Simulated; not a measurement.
# Fe5Co3: single points about a listed cell, part 3 of 3

Aim: see how energy, forces, stress and gap of Fe5Co3 answer to swapped elements, distortions that keep the symmetry. Nothing is relaxed unless a step says so.

DFT PBE, scalar-relativistic, plane waves, PAW. The steps go on from the part before.

**4. A change within the space group**

What differs from the listed cell: strain xx, yy, zz, yz, xz, xy = -2.2, -2.2, -2.2, +0.0, +0.0, +0.0 %.

input.yaml

```yaml
crystal:
  lattice:
    - [-2.7101974057, 2.7101974057, 2.7101974057]
    - [2.7101974057, -2.7101974057, 2.7101974057]
    - [2.7101974057, 2.7101974057, -2.7101974057]
  atoms:
    - { symbol: Fe, position: [0.0, 0.0, 0.0], spin: 2.6 }
    - { symbol: Fe, position: [0.0, 0.0, 0.5], spin: 2.92 }
    - { symbol: Fe, position: [0.0, 0.5, 0.0], spin: 2.92 }
    - { symbol: Fe, position: [0.5, 0.0, 0.0], spin: 2.92 }
    - { symbol: Fe, position: [0.5, 0.5, 0.5], spin: 2.92 }
    - { symbol: Co, position: [0.0, 0.5, 0.5], spin: 1.99 }
    - { symbol: Co, position: [0.5, 0.5, 0.0], spin: 1.99 }
    - { symbol: Co, position: [0.5, 0.0, 0.5], spin: 1.99 }
basis:
  ecutwfc: 420
kpoints:
  mp_grid: { grid: [10, 10, 10] }
hamiltonian:
  xc: pbe
scf:
  occupations: { method: gaussian, width: 0.1 }
output:
  forces: true
  stress: true
  eigenvalues: true
  populations: true
  write_density: true
  write_potential: true
  elf: true
  volumetric_format: npy
magnetization:
  spin_polarized: true
```

The run is started by

```sh
dft run input.yaml --threads 1 --pin off --max-ram 2560MiB --backend cpu --events-out ev --progress --plain --runs-dir out
```

Log:

```text
Warning: RAYON_NUM_THREADS=1 ignored (pool sized by the plan → 1); use --threads N
Engine: dft, x86_64-unknown-linux-gnu
Pseudopotentials: kind: paw
Pseudopotential: Fe, paw, valence charge 16, recommended cutoff 420 eV (normal), Fe.paw
Pseudopotential: Co, paw, valence charge 17, recommended cutoff 420 eV (normal), Co.paw
Functional definition: PBE
  parameter kappa = 0.804
  parameter beta = 0.06672455060314922
  exchange = pbe_x(kappa = kappa, mu = beta*pi^2/3)
  correlation = pbe_c(beta = beta)
Crystal: 8 atoms, lattice volume = 79.627 Å³
Basis set: ecut = 420 eV, 1553 PW (Γ), exchange–correlation on 64×64×64 points (8 copies of the dense FFT grid, shifted against one another)
Bands: 91, of which v1, the nominal top of the filled ones, is band 66 counted from 1 (65 counted from 0)
Symmetry: 48 space group operations
Space group: Im-3m (ITA 229), of the structure as read, at distance tolerance 4.3e-5 Å
Magnetic group: BNS 229.140 (UNI 1642), of the structure as read, at distance tolerance 4.3e-5 Å
k-points: 47 of 1000
Non-local potential: Fe, projectors of the file, l = 0: 3, l = 1: 2, l = 2: 3, l = 3: 1
Non-local potential: Co, projectors of the file, l = 0: 3, l = 1: 2, l = 2: 3, l = 3: 1
PAW form: soft (Blöchl's): semilocal exchange-correlation on the pseudo side does not see the compensation charge
PAW one-centre angular grid: Fe, 590 points (default); XC on 64 Gauss nodes
PAW one-centre angular grid: Co, 590 points (default); XC on 64 Gauss nodes
Initial density: superposition of atomic densities (chi_scale 0.1, normalization cell)
Starting moments: Σ|m| = 20.25 μB on 8 of 8 sites
Initial wavefunctions: pseudopotential atomic-orbital guess
Functional: x = pbe(κ = 0.804, μ = 0.2195149727645171), c = pbe(β = 0.06672455060314922)
SCF iter   1: F=—  HF=-37777.855837 eV  |F-HF|=—  |Δ(HF+E_count)|=         —  Δρ=8.85e-2 (↑8.85e-2 ↓8.67e-2)  dr2=1.21e1  dr2_m=1.12e0  M=16.971 μB ∫|m|=17.156 μB  β_m=0.30  ethr=3.10e-3  ⟨swp⟩=5.2  Hψ=27648  notcnv=0  defer=92
Mixer restart at iter 1: flushing history
preconditioner: auto → Kerker (q_TF=auto, 2.964 Å⁻¹)  [metal: Δε(μ)=0.002 eV  Ē_g=9.199 eV  σ=0.100 eV  W_gap=0.01  n_scr=42 (ndim 8)  ℏωp=34.1 eV  f_vac=0.000  D(μ)=8.45/eV (n_scr^D=134)]
spin=Collinear: Kerker preconditioning applied to the charge; magnetization (m = ρ↑ − ρ↓) channel mixes plain (no charge-response kernel on spin).
SCF iter   2: F=—  HF=-37774.149927 eV  |F-HF|=—  |Δ(HF+E_count)|=    3.71e0  Δρ=4.52e-2 (↑1.95e-2 ↓4.52e-2)  dr2=1.40e0  dr2_m=4.29e-1  M=17.802 μB ∫|m|=18.101 μB  β_m=0.36  ethr=3.10e-3  ⟨swp⟩=3.1  Hψ=14869  notcnv=0  defer=1040
SCF iter   3: F=—  HF=-37776.849084 eV  |F-HF|=—  |Δ(HF+E_count)|=    2.70e0  Δρ=1.98e-2 (↑1.94e-2 ↓1.98e-2)  dr2=1.06e-1  dr2_m=2.11e-1  M=17.929 μB ∫|m|=18.383 μB  β_m=0.61  ethr=1.07e-3  ⟨swp⟩=2.0  Hψ=10917  notcnv=0  defer=1040
SCF iter   4: F=—  HF=-37779.552707 eV  |F-HF|=—  |Δ(HF+E_count)|=    2.70e0  Δρ=1.69e-2 (↑1.69e-2 ↓1.30e-2)  dr2=3.15e-1  dr2_m=3.77e-2  M=17.722 μB ∫|m|=18.377 μB  β_m=0.76  ethr=8.10e-5  ⟨swp⟩=2.6  Hψ=17320  notcnv=0  defer=1037
SCF iter   5: F=—  HF=-37779.977869 eV  |F-HF|=—  |Δ(HF+E_count)|=   4.25e-1  Δρ=1.34e-2 (↑1.34e-2 ↓3.68e-3)  dr2=1.38e-1  dr2_m=2.02e-2  M=17.642 μB ∫|m|=18.381 μB  β_m=0.68  ethr=8.10e-5  ⟨swp⟩=2.2  Hψ=16806  notcnv=0  defer=1037
SCF iter   6: F=—  HF=-37780.007385 eV  |F-HF|=—  |Δ(HF+E_count)|=   2.95e-2  Δρ=2.32e-3 (↑2.32e-3 ↓1.31e-3)  dr2=4.11e-3  dr2_m=1.28e-3  M=17.529 μB ∫|m|=18.293 μB  β_m=0.84  ethr=8.10e-5  ⟨swp⟩=2.1  Hψ=13908  notcnv=0  defer=1045
SCF iter   7: F=—  HF=-37780.013437 eV  |F-HF|=—  |Δ(HF+E_count)|=   6.05e-3  Δρ=1.54e-3 (↑1.54e-3 ↓1.33e-3)  dr2=3.80e-3  dr2_m=3.88e-4  M=17.522 μB ∫|m|=18.305 μB  β_m=0.76  ethr=3.14e-6  ⟨swp⟩=2.0  Hψ=14474  notcnv=0  defer=1045
SCF iter   8: F=—  HF=-37780.013137 eV  |F-HF|=—  |Δ(HF+E_count)|=   3.00e-4  Δρ=6.89e-4 (↑3.61e-4 ↓6.89e-4)  dr2=7.20e-4  dr2_m=4.75e-5  M=17.509 μB ∫|m|=18.294 μB  β_m=0.79  ethr=2.90e-6  ⟨swp⟩=2.0  Hψ=12264  notcnv=0  defer=1046
SCF iter   9: F=—  HF=-37780.013097 eV  |F-HF|=—  |Δ(HF+E_count)|=   4.04e-5  Δρ=4.99e-4 (↑4.99e-4 ↓3.28e-4)  dr2=3.38e-4  dr2_m=1.53e-5  M=17.508 μB ∫|m|=18.293 μB  β_m=0.73  ethr=5.50e-7  ⟨swp⟩=2.1  Hψ=12088  notcnv=0  defer=1046
SCF iter  10: F=—  HF=-37780.013143 eV  |F-HF|=—  |Δ(HF+E_count)|=   4.65e-5  Δρ=1.80e-4 (↑8.82e-5 ↓1.80e-4)  dr2=2.91e-5  dr2_m=2.69e-6  M=17.503 μB ∫|m|=18.290 μB  β_m=0.87  ethr=2.58e-7  ⟨swp⟩=2.0  Hψ=11745  notcnv=0  defer=1046
SCF iter  11: F=—  HF=-37780.013152 eV  |F-HF|=—  |Δ(HF+E_count)|=   8.03e-6  Δρ=8.94e-5 (↑8.94e-5 ↓5.30e-5)  dr2=8.59e-6  dr2_m=4.21e-7  M=17.502 μB ∫|m|=18.289 μB  β_m=0.89  ethr=2.22e-8  ⟨swp⟩=2.0  Hψ=14704  notcnv=0  defer=1046
SCF iter  12: F=—  HF=-37780.013150 eV  |F-HF|=—  |Δ(HF+E_count)|=   1.38e-6  Δρ=2.83e-5 (↑2.83e-5 ↓2.73e-5)  dr2=1.42e-6  dr2_m=6.75e-8  M=17.503 μB ∫|m|=18.290 μB  β_m=0.85  ethr=6.56e-9  ⟨swp⟩=2.2  Hψ=13214  notcnv=0  defer=1046
SCF iter  13: F=—  HF=-37780.013150 eV  |F-HF|=—  |Δ(HF+E_count)|=   2.63e-8  Δρ=9.56e-6 (↑6.15e-6 ↓9.56e-6)  dr2=9.93e-8  dr2_m=1.00e-8  M=17.503 μB ∫|m|=18.290 μB  β_m=0.93  ethr=1.08e-9  ⟨swp⟩=2.0  Hψ=11343  notcnv=0  defer=1046
SCF iter  14: F=-37780.013150 eV  HF=-37780.013150 eV  |F-HF|=4.35e-8  |Δ(HF+E_count)|=   1.35e-8  Δρ=6.58e-6 (↑1.99e-6 ↓6.58e-6)  dr2=4.93e-8  dr2_m=4.66e-9  M=17.503 μB ∫|m|=18.290 μB  ethr=7.58e-11  ⟨swp⟩=12.6  Hψ=64266  notcnv=0
SCF 1 converged in 14 iterations: F = -37780.013150 eV  dr2 = 4.93e-8
SCF converged after 14 iterations
Magnetization: 17.5029 μB (74.2515 up, 56.7485 down)
Absolute magnetization: 18.2923 μB (∫|ρ↑−ρ↓|, with the PAW one-centre terms)
Spin contamination: 0.2463 ħ² per cell (⟨S²⟩ above its minimum at these occupations)
Per-site moments (μB) at R_I (Å): [(2.2338293148472688, 0.9681786685753382), (2.5411614663025066, 0.968178668575338), (2.541161466302508, 0.968178668575338), (2.5411614663025066, 0.968178668575338), (2.5411614663025075, 0.9681786685753382), (1.7765955481793594, 0.968178668575338), (1.776595548179361, 0.968178668575338), (1.7765955481793592, 0.968178668575338)]
Free energy (F): -37780.013150 eV
Harris-Foulkes:  -37780.013150 eV  (|F-HF|=4.35e-8)
Internal energy: -37779.985463 eV  (E = F + TS)
E sigma→0 (E₀):  -37779.999307 eV
Entropy (-TS):   -0.027687 eV (-3.461 meV/atom)
Fermi energy:    21.741126 eV
--- Per-component energies (eV) ---
  E_band       = -1452.496863
  E_kinetic    = 3142.705496
  E_local      = -17648.924192  (includes V_loc(G=0)·N_el)
  E_nonlocal   = 2456.053163
  E_hartree    = 7476.022677
  E_xc         = -1077.324156
  E_vxc        = -1389.384378  (∫ρ·V_xc dr)
  E_paw        = -11380.700984  (= ΣΔE_a)
  E_vpaw       = -2965.003235  (= ΣTr[D̂ρ^β])
  E_aug_tail   = 0.004338  (compensation charges beyond the density's cutoff)
  E_ewald      = -20747.821805
  E_smearing   = -0.027687  (= −TS)
  E_closure    = -0.000000  (closes the sum)
  Σ components = -37780.013150   (vs F -37780.013150, Δ=0.00e0)
--- Forces (eV/Å), atoms counted from 1 ---
  atom   1  Fe    -0.00000000     0.00000000    -0.00000000
  atom   2  Fe     0.00000000     0.00000000    -0.00000000
  atom   3  Fe     0.00000000    -0.00000000    -0.00000000
  atom   4  Fe     0.00000000     0.00000000     0.00000000
  atom   5  Fe     0.00000000     0.00000000     0.00000000
  atom   6  Co     0.00000000    -0.00000000    -0.00000000
  atom   7  Co     0.00000000     0.00000000    -0.00000000
  atom   8  Co     0.00000000    -0.00000000    -0.00000000
  max |Σ_I F_I| component: 3.39e-28 eV/Å
--- Stress (GPa, compression-positive) ---
       40.169217       0.000000       0.000000
        0.000000      40.169217       0.000000
        0.000000      -0.000000      40.169217
  P = ⅓ Tr σ = 40.1692 GPa (401.692 kbar)
--- Band table (eV; the first three rows and the last of 94) ---
  k-point 0 ↑: bands = ["-74.8143", "-74.8044", "-74.8044", "-66.9626", "-66.9372", "-66.9372", "-66.9372", "-66.3739", "-38.1388", "-38.1388", "-38.1388", "-38.0655", "-38.0655", "-38.0655", "-38.0525", "-38.0525", "-38.0525", "-33.0972", "-33.0972", "-33.0972", "-33.0700", "-33.0700", "-33.0700", "-32.9775", "-32.9775", "-32.9775", "-32.9714", "-32.9714", "-32.8815", "-32.3502", "-32.3502", "-32.3502", "11.9206", "15.4730", "15.4730", "15.5789", "15.6501", "15.6501", "15.6621", "15.6621", "15.6621", "17.2575", "17.2575", "17.2575", "17.3634", "17.3634", "17.3634", "18.5850", "18.5850", "18.5850", "19.8694", "19.8694", "19.8790", "19.9277", "19.9464", "19.9464", "20.1988", "20.1988", "20.1988", "20.4466", "20.4466", "20.4466", "20.6239", "20.6239", "21.3304", "21.3304", "21.3304", "21.5731", "21.5731", "21.5731", "21.5807", "21.5807", "21.5807", "21.7515", "21.7515", "21.7515", "21.9697", "21.9697", "21.9697", "29.3287", "29.3287", "29.6307", "29.6307", "29.6307", "29.7289", "31.9743", "31.9743", "31.9743", "38.1568", "38.1568", "40.4677"]
  k-point 1 ↑: bands = ["-74.8140", "-74.8046", "-74.8044", "-66.9619", "-66.9377", "-66.9372", "-66.9372", "-66.3742", "-38.1383", "-38.1368", "-38.1364", "-38.0666", "-38.0659", "-38.0650", "-38.0530", "-38.0527", "-38.0525", "-33.0962", "-33.0916", "-33.0903", "-33.0700", "-33.0693", "-33.0680", "-32.9800", "-32.9784", "-32.9765", "-32.9742", "-32.9726", "-32.8836", "-32.3590", "-32.3543", "-32.3502", "12.0355", "15.5142", "15.5323", "15.6290", "15.6958", "15.7054", "15.7095", "15.7213", "15.7215", "17.2764", "17.2813", "17.2973", "17.3824", "17.3879", "17.4180", "18.5523", "18.5824", "18.6491", "19.6321", "19.7783", "19.8246", "19.8795", "19.8958", "19.9110", "20.1510", "20.1559", "20.1675", "20.1936", "20.2167", "20.2691", "20.4976", "20.5286", "21.0098", "21.0711", "21.0837", "21.0892", "21.2264", "21.2559", "21.3627", "21.4347", "21.7293", "21.7616", "22.2027", "22.3646", "22.4368", "22.4448", "22.5019", "29.4640", "29.5013", "29.7953", "29.8056", "29.8074", "30.1987", "31.5786", "31.7729", "32.1964", "38.3287", "38.6392", "40.1077"]
  k-point 2 ↑: bands = ["-74.8134", "-74.8052", "-74.8045", "-66.9598", "-66.9392", "-66.9373", "-66.9373", "-66.3749", "-38.1368", "-38.1309", "-38.1295", "-38.0706", "-38.0682", "-38.0636", "-38.0537", "-38.0529", "-38.0525", "-33.0946", "-33.0762", "-33.0740", "-33.0685", "-33.0658", "-33.0620", "-32.9875", "-32.9821", "-32.9797", "-32.9767", "-32.9734", "-32.8896", "-32.3832", "-32.3652", "-32.3504", "12.3737", "15.5534", "15.7059", "15.7747", "15.8388", "15.8706", "15.8747", "15.8941", "15.8961", "17.3250", "17.3449", "17.3702", "17.4291", "17.4587", "17.6185", "18.4583", "18.5649", "18.8371", "18.9509", "19.3931", "19.4183", "19.5613", "19.6279", "19.7471", "19.8526", "19.8756", "19.9907", "20.0781", "20.1385", "20.1886", "20.2108", "20.3788", "20.3907", "20.7004", "20.7693", "20.8554", "20.8575", "20.9193", "21.1133", "21.3742", "21.4558", "21.7566", "22.9136", "23.0482", "23.0853", "23.1231", "23.2897", "29.5612", "30.0233", "30.2745", "30.2981", "30.3357", "30.6274", "31.3025", "31.6955", "32.8233", "38.7035", "38.8174", "39.0305"]
  k-point 46 ↓: bands = ["-72.6078", "-72.6078", "-72.5983", "-63.9302", "-63.9302", "-63.9302", "-63.9080", "-63.7241", "-35.9805", "-35.9805", "-35.9805", "-35.9181", "-35.9181", "-35.9181", "-35.9041", "-35.9041", "-35.9041", "-30.1413", "-30.1348", "-30.1348", "-30.1105", "-30.1105", "-30.1105", "-30.0040", "-30.0040", "-30.0040", "-29.9994", "-29.9994", "-29.9994", "-29.8709", "-29.8709", "-29.8709", "16.4950", "16.4950", "16.7052", "16.7052", "16.7052", "16.7600", "18.7374", "18.7374", "18.7374", "19.0651", "19.0651", "19.0651", "19.5502", "19.8051", "19.8051", "20.1833", "20.1833", "20.1833", "20.3905", "20.3905", "20.3905", "20.7304", "20.7304", "20.7304", "21.3271", "21.3271", "21.3271", "21.3302", "21.3302", "21.3302", "21.8330", "21.8330", "21.8330", "22.4679", "22.5148", "22.5148", "22.6398", "22.6398", "23.3297", "23.5490", "23.5490", "23.8641", "23.8641", "24.3064", "24.3064", "24.3064", "31.5193", "31.5193", "31.5193", "31.7761", "31.7761", "31.7761", "33.5197", "34.7727", "40.0618", "40.2372", "40.2372", "40.2372", "40.4316"]
--- Löwdin populations: 8 sites ---
  site symbol       q [e]    m [muB]
     0     Fe     15.8715     2.3086
     1     Fe     15.7834     2.6006
     2     Fe     15.7834     2.6006
     3     Fe     15.7834     2.6006
     4     Fe     15.7834     2.6006
     5     Co     16.7355     1.7618
     6     Co     16.7355     1.7618
     7     Co     16.7355     1.7618
  spilling = 0.013651 (of n_electrons = 131.000000)
```

It took 69 s on 1 thread of Intel Xeon Platinum 8488C (Sapphire Rapids), shared host; peak memory 0.86 GiB.

Site by site:

```csv
atom,moment in the atom's sphere (μB),Löwdin electrons
Fe1,2.23,15.87
Fe2,2.54,15.78
Fe3,2.54,15.78
Fe4,2.54,15.78
Fe5,2.54,15.78
Co6,1.78,16.74
Co7,1.78,16.74
Co8,1.78,16.74
```

The Löwdin counts miss 1.79 of the 131 electrons, which the atomic orbitals do not span, so they are no charges.

Axes a, b and c in the maps are those of this run's conventional cell (a, b, c = 5.420, 5.420, 5.420 Å).

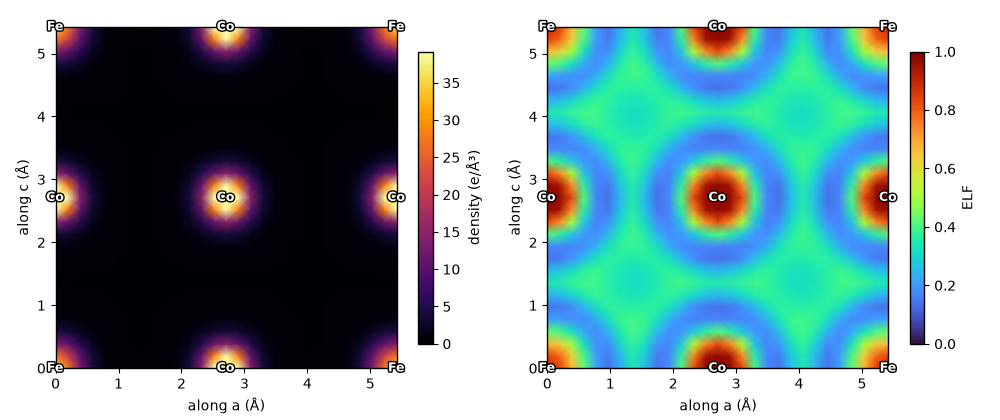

Density (left) and ELF (right) in a lattice plane of the grid's cell (edges 5.42 and 5.42 Å, at 0.000 of the third edge), which holds Fe and Co. Only atoms in the plane are labelled; the density scale stops at 39.19 e/Å³. Both are smooth fields of the valence electrons: close to the nuclei they are not physical.

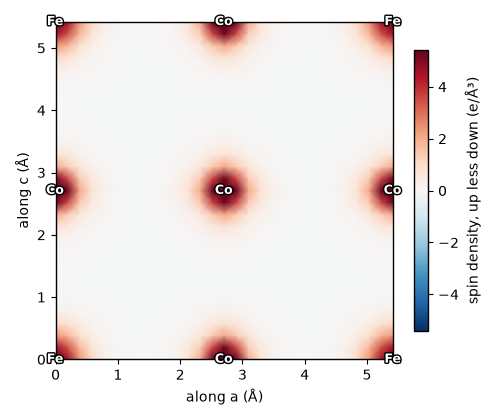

Spin density in a lattice plane of the grid's cell (edges 5.42 and 5.42 Å, at 0.000 of the third edge), which holds Fe and Co.

**5. Results**

What follows sums up all 3 parts.

```
step                                                case  energy (meV/atom)  pressure (GPa)  largest force (eV/Å)  gap on the mesh (eV)
                                listed cell, run earlier                  0            19.4                  0.00                  0.00
   3  substitution of an element, cell strained: Fe → Mn                n/a            20.1                  0.00                  0.00
   4                     a change within the space group             +125.8            40.2                  0.00                  0.00
```

Energies are counted from the listed cell, with the smearing taken to zero. Other atoms or functionals have another zero of energy (n/a). A gap of 0.00 means none on the mesh at this level.

**Reading.** At the listed geometry the pressure is 19.4 GPa and the largest force 0.00 eV/Å: not this functional's equilibrium. The comparable points lie above the listed cell.
